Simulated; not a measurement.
## Moving the knobs of a GW run on BiOBr (P4/nmm)

A base run on BiOBr (P4/nmm), then changed inputs.

Method: G0W0 on r2SCAN, plane waves, PAW.

The database entry behind the starting cell differs from later determinations by our own check (0.1 to 0.3 % short, probably kX units), so it need not match the best structure at ambient conditions.

**1. The structure**

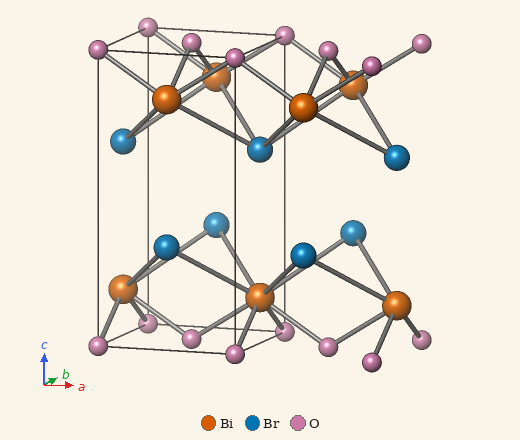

The starting structure, seen slightly off an axis (bismuth orange, bromine blue, oxygen pink). 2×1×1 cells are drawn. Some periodic images of atoms are drawn too.

The cell and positions come from the Crystallography Open Database and are kept as given unless a step says otherwise. Spin-orbit coupling is left out unless a step names it. The default PAW set here is soft_2. Its files were made with PBE.

**2. The base run: 4×4×2 mesh, 99 empty bands, screening to 50 eV**

Now the one-shot GW correction: screening in the RPA, then the self-energy of the levels asked for.

Input file input.yaml:

```yaml
crystal:
  lattice:
    - [3.916, 0.0, 0.0]
    - [0.0, 3.916, 0.0]
    - [0.0, 0.0, 8.077]
  atoms:
    - { symbol: Bi, position: [0.0, 0.5, 0.154] }
    - { symbol: Bi, position: [0.5, 0.0, 0.846] }
    - { symbol: Br, position: [0.0, 0.5, 0.653] }
    - { symbol: Br, position: [0.5, 0.0, 0.347] }
    - { symbol: O, position: [0.0, 0.0, 0.0] }
    - { symbol: O, position: [0.5, 0.5, 0.0] }
kpoints:
  mp_grid: { grid: [4, 4, 2] }
hamiltonian:
  xc: r2scan
scf:
  occupations: { method: fixed }
gw:
  n_empty_bands: 99
  ecut_chi: 50
  qp_bands: [v2, c2]
  qp_kpoints: band_edges
  screening: { model: contour_deformation }
```

Command:

```sh
> dft run input.yaml --threads 3 --pin off --max-ram 92160MiB --backend cuda --events-out ev --progress --plain --runs-dir out --devices 1 --max-vram 13GiB
```

Numbers of over 12 decimals in the logs are rounded to 6 here.

What it wrote:

```text
GPUs: using 1 of 1 available (devices: 1).
Engine: dft, x86_64-unknown-linux-gnu
Pseudopotentials: kind: paw
Pseudopotential: Bi, paw, valence charge 15, recommended cutoff 500 eV (meta_gga), Bi.paw
Pseudopotential: Br, paw, valence charge 7, recommended cutoff 500 eV (meta_gga), Br.paw
Pseudopotential: O, paw, valence charge 6, recommended cutoff 500 eV (meta_gga), O.paw
Functional definition: r2SCAN
  parameter k0 = 0.174
  parameter k1 = 0.065
  parameter a1 = 4.9479
  exchange = r2scan_x(k0 = k0, k1 = k1, a1 = a1)
  correlation = r2scan_c
device memory: the entry about to start is reckoned to put 2.6 GiB on a device that reports 53.6 GiB free (of which the cap on the GPU budget leaves the run 13.0 GiB)
GPU FFT provider: cuFFT
GPU libraries: cuBLAS 13.8.2, cuFFT 12.4.0, cuSOLVER 12.3.4
Crystal: 6 atoms, lattice volume = 123.861 Å³
Basis set: ecut = 500 eV, 3133 PW (Γ), exchange–correlation on 120×120×240 points (64 copies of the dense FFT grid, shifted against one another)
Bands: 34, of which v1, the nominal top of the filled ones, is band 28 counted from 1 (27 counted from 0)
Symmetry: 16 space group operations
Space group: P4/nmm (ITA 129), of the structure as read, at distance tolerance 5.0e-5 Å
k-points: 12 of 32
Non-local potential: Bi, projectors of the file, l = 0: 2, l = 1: 2, l = 2: 2, l = 3: 2
Non-local potential: Br, projectors of the file, l = 0: 2, l = 1: 2, l = 2: 2
Non-local potential: O, projectors of the file, l = 0: 2, l = 1: 2, l = 2: 1
PAW form: soft (Blöchl's): semilocal exchange-correlation on the pseudo side does not see the compensation charge
PAW frozen core: Bi, regenerated for the run's functional (the file was generated under x = pbe(κ = 0.804, μ = 0.219515), c = pbe(β = 0.066725))
PAW frozen core: Br, regenerated for the run's functional (the file was generated under x = pbe(κ = 0.804, μ = 0.219515), c = pbe(β = 0.066725))
PAW frozen core: O, regenerated for the run's functional (the file was generated under x = pbe(κ = 0.804, μ = 0.219515), c = pbe(β = 0.066725))
PAW one-centre angular grid: Bi, 590 points (default); XC on 160 Gauss nodes
PAW one-centre angular grid: Br, 302 points (default); XC on 160 Gauss nodes
PAW one-centre angular grid: O, 302 points (default); XC on 160 Gauss nodes
Initial density: superposition of atomic densities (neutral atoms: chi_scale 0, normalization atom), corrected by the library's trained network
Initial wavefunctions: pseudopotential atomic-orbital guess
GPU buffer pool allocated for 54000 grid points (all kernels)
GPU transforms: local potential and band sums: pruned to the plane-wave sphere, on 30×30×60
Functional: x = r2scan, c = r2scan; τ floored in thin density (d = 2e-4 eV/Å³)
[...]
E_vpaw       = -686.937520  (= ΣTr[D̂ρ^β])
  E_aug_tail   = 0.001290  (compensation charges beyond the density's cutoff)
  E_vtau       = 45.586694  (kinetic-family band-sum trace: ∫τ·v_τ [+ j·A + Jᵃ·Aᵃ] dr)
  E_ewald      = -3516.430001
  E_core_change = 1.370825  (= ΣΔE_core)
  E_smearing   = -0.000000  (= −TS)
  E_closure    = -0.000000  (closes the sum)
  Σ components = -31547.204791   (vs F -31547.204791, Δ=0.00e0)
--- Band table (eV; the first three rows and the last of 12) ---
  k-point 0: bands = [... 24 lower, 6.2044, 6.4901, 6.4901, 6.6576, 10.1277, 11.0135, 12.7454, 12.7454, ... 2 higher]
  k-point 1: bands = [... 24 lower, 6.3147, 6.7856, 6.7856, 7.1404, 9.8964, 10.3339, 12.5780, 12.5780, ... 2 higher]
  k-point 2: bands = [... 24 lower, 6.6367, 6.7895, 6.9259, 7.1579, 11.7194, 11.9612, 12.0202, 12.5012, ... 2 higher]
  k-point 11: bands = [... 24 lower, 6.1337, 6.1337, 6.1680, 6.1680, 11.7855, 11.7855, 13.1559, 13.1559, ... 2 higher]
--- G₀W₀: contour deformation, 6 samples at zero and on the imaginary axis and 1 off it, 32 q-points, 99 empty bands' worth ---
  eigenvalues of the whole cell's RPA ε∞ on this k-mesh (on a slab, of 1 + 4πα/V) = 4.6941, 6.3182, 6.3182; static W/v taken at q = 0 is 0.172859
  bands read: the sum over 127 bands ends inside a degenerate multiplet in 7 slots, whose members it reads at an even weight; the widest, k=1: bands 127 to 128 (counted from 1) at 1/2 each
  gw.qp_kpoints: band_edges: 10 of 12 stored k-points solved, in 1 pass; an edge of the gap read off the rows below is read off those points alone
    valence top: of the k-points left out ik 8 came nearest to being solved in a further pass, in band 28 (counted from 1, as in the quasiparticle table): it holds the edge there only if its correction is more favourable than any solved in that band by at least 0.872 eV; those differ by 0.289 eV
    conduction bottom: of the k-points left out ik 8 came nearest to being solved in a further pass, in band 29 (counted from 1, as in the quasiparticle table): it holds the edge there only if its correction is more favourable than any solved in that band by at least 1.874 eV; those differ by 0.314 eV
    ik  band        ε_KS         Σx   Σc(E_QP)       V_xc       Z   E_QP_lin       E_QP  E_QP is
     0    27      6.4901   -19.6734     3.0146   -16.4814  0.7727     6.3122     6.3127  root
     0    28      6.6576   -19.0089     2.6100   -16.2013  0.7809     6.4595     6.4601  root
     0    29     10.1277   -10.1671    -3.2750   -14.0961  0.8218    10.7858    10.7817  root
     0    30     11.0135   -10.3795    -3.1464   -14.3000  0.8152    11.7938    11.7876  root
     1    27      6.7856   -20.0681     3.0160   -16.9013  0.7752     6.6345     6.6348  root
     1    28      7.1404   -19.9374     2.7130   -17.0968  0.7831     7.0126     7.0129  root
     1    29      9.8964    -9.4813    -3.1773   -13.2269  0.8238    10.4676    10.4647  root
     1    30     10.3339    -9.2756    -3.3071   -13.2322  0.8244    10.9874    10.9834  root
[...]
10    27      6.4677   -19.9884     3.1643   -16.6355  0.7700     6.2786     6.2792  root
    10    28      6.4677   -19.9884     3.1643   -16.6355  0.7700     6.2786     6.2792  root
    10    29     11.1175   -10.1719    -3.2009   -14.0683  0.8191    11.8178    11.8131  root
    10    30     11.1175   -10.1719    -3.2009   -14.0683  0.8191    11.8178    11.8131  root
[key lines of the parts left out:]
SCF converged after 7 iterations
Free energy (F): -31547.204791 eV
Fermi energy:    7.218562 eV
```

Run time: 7.4 s. Hardware: 1 × NVIDIA H100 80GB HBM3 (shared by 6 runs) with 3 threads of AMD EPYC 7R13 (Zen 3), shared host; peak memory 1.3 GiB.

Numbers from this step:

```
bands summed                                 : 127
RPA ε∞ on this mesh (eigenvalues)            : 4.694, 6.318, 6.318
plane waves in the screening matrix          : 101
q-points in the mesh                         : 32
G0W0 gap on the mesh                         : 3.175 eV
k of the valence top                         : 0, -0.5, -0.5
k of the conduction bottom                   : 0, 0, -0.5
starting gap on the mesh                     : 2.678 eV
Z at the valence top                         : 0.7811
Z at the conduction bottom                   : 0.8238
least direct G0W0 gap on the computed points : 3.452 eV
```

The gap on the mesh goes from 2.68 eV to 3.18 eV, a correction of +0.50 eV. Between the two edge states, bare exchange in place of the xc potential would open the gap by 6.55 eV, and correlation takes back 6.05 eV.

**3. Variant: fewer bands**

Edit input.yaml of step 2 so:

```diff
@@ -19,4 +19,4 @@
 gw:
-  n_empty_bands: 99
-  ecut_chi: 50
+  n_empty_bands: 93
+  ecut_chi: 140
   qp_bands: [v2, c2]
```

What it wrote:

```text
GPUs: using 1 of 1 available (devices: 1).
[...]
GPU FFT provider: cuFFT
GPU libraries: cuBLAS 13.8.2, cuFFT 12.4.0, cuSOLVER 12.3.4
Crystal: 6 atoms, lattice volume = 123.861 Å³
Basis set: ecut = 500 eV, 3133 PW (Γ), exchange–correlation on 120×120×240 points (64 copies of the dense FFT grid, shifted against one another)
Bands: 34, of which v1, the nominal top of the filled ones, is band 28 counted from 1 (27 counted from 0)
[... 1 set-up line as in the run before ...]
[...]
k-points: 12 of 32
[...]
GPU buffer pool allocated for 54000 grid points (all kernels)
[...]
SCF iter   1: F=—  HF=-31547.136034 eV  |F-HF|=—  |Δ(HF+E_count)|=         —  Δρ=6.49e-3  dr2=6.46e-2  dr2_τ=1.23e-1  ethr=1.77e-3  ⟨swp⟩=5.1  Hψ=1514  notcnv=0  defer=46
[...]
SCF iter   7: F=-31547.204791 eV  HF=-31547.204791 eV  |F-HF|=7.20e-9  |Δ(HF+E_count)|=   2.18e-7  Δρ=3.07e-6  dr2=1.11e-8  dr2_τ=5.05e-10  ethr=1.79e-10  ⟨swp⟩=9.5  Hψ=1625  notcnv=0
SCF 1 converged in 7 iterations: F = -31547.204791 eV  dr2 = 1.11e-8
[...]
NSCF: frozen V_eff on 12 k-points
[...]
G₀W₀ screening: q 1/12
[... further progress lines ...]
SCF converged after 7 iterations
Free energy (F): -31547.204791 eV
[...]
Internal energy: -31547.204791 eV  (E = F + TS)
E sigma→0 (E₀):  -31547.204791 eV
Fermi energy:    7.218562 eV
[...]
--- Band table (eV; the first three rows and the last of 12) ---
  k-point 0: bands = [... 24 lower, 6.2044, 6.4901, 6.4901, 6.6576, 10.1277, 11.0135, 12.7454, 12.7454, ... 2 higher]
  k-point 1: bands = [... 24 lower, 6.3147, 6.7856, 6.7856, 7.1404, 9.8964, 10.3339, 12.5780, 12.5780, ... 2 higher]
  k-point 2: bands = [... 24 lower, 6.6367, 6.7895, 6.9259, 7.1579, 11.7194, 11.9612, 12.0202, 12.5012, ... 2 higher]
  k-point 11: bands = [... 24 lower, 6.1337, 6.1337, 6.1680, 6.1680, 11.7855, 11.7855, 13.1559, 13.1559, ... 2 higher]
[...]
0    27      6.4901   -19.6734     3.0259   -16.4814  0.7678     6.3236     6.3240  root
     0    28      6.6576   -19.0089     2.5924   -16.2013  0.7771     6.4417     6.4424  root
     0    29     10.1277   -10.1671    -3.1802   -14.0961  0.8193    10.8818    10.8765  root
     0    30     11.0135   -10.3795    -3.1143   -14.3000  0.8134    11.8264    11.8197  root
     1    27      6.7856   -20.0681     3.0184   -16.9013  0.7701     6.6369     6.6372  root
     1    28      7.1404   -19.9374     2.6846   -17.0968  0.7786     6.9841     6.9844  root
     1    29      9.8964    -9.4813    -3.0774   -13.2269  0.8214    10.5686    10.5646  root
     1    30     10.3339    -9.2756    -3.2637   -13.2322  0.8236    11.0314    11.0268  root
[...]
10    27      6.4677   -19.9884     3.1580   -16.6355  0.7653     6.2722     6.2728  root
    10    28      6.4677   -19.9884     3.1580   -16.6355  0.7653     6.2722     6.2728  root
    10    29     11.1175   -10.1719    -3.1161   -14.0683  0.8165    11.9037    11.8979  root
    10    30     11.1175   -10.1719    -3.1161   -14.0683  0.8165    11.9037    11.8979  root
```

Wall time 8.9 s (1 × NVIDIA H100 80GB HBM3 (shared by 6 runs) with 3 threads); peak memory 1.6 GiB.

Against the base:

```csv
setting,base,variant
empty bands,99,93
screening cutoff (eV),50,140
```

```csv
quantity,variant,base
starting gap on the mesh,2.678,2.678
G0W0 gap on the mesh,3.273,3.175
least direct G0W0 gap on the computed points,3.580,3.452
Z at the valence top,0.775,0.781
Z at the conduction bottom,0.821,0.824
```

**4. What came out**

```json
{
  "base": "3.18 eV, 7.4 s",
  "fewer bands": "3.27 eV, 8.9 s"
}
```

**Reading.** Fewer bands: the gap moves by +0.10 eV; such settings are too crude to quote. The variant differs from the base in empty bands and screening cutoff together, so the change can't be laid to one of them. All runs here use a coarse mesh and modest cutoffs; they test settings and are not final values. The 4×4×2 mesh is coarse for this cell (its supercell is 16 Å along the shortest edge). The RPA ε∞ on it, from the r2SCAN start, is 4.69 and 6.32; such meshes misread the long-range screening, most where the gap is narrow. Where an edge is built on 6p states of lead, bismuth or thallium, scalar-relativistic gaps usually stand too wide, by a few tenths to over one eV. The many-body steps are scalar-relativistic: spin-orbit coupling is not in them.

[Paths, hosts, dates, memory and timing lines, banners, echoed tables and standing remarks are left out of the program output.]

[Logs are printed without paths, hosts, clocks, repeated set-up lines and the standing remarks that a program may print on its own settings, such as how far it seeks lower states.]

[Runs of the session that timed out or met a known fault of the program may be left out.]

[Cells called generated may have been cut or substituted from an entry of the Crystallography Open Database or the Materials Project.]

[Hosts, paths, dates, database ids (printed as entryN), source tags and the programs' standing remarks are cut or masked in the printed files.]
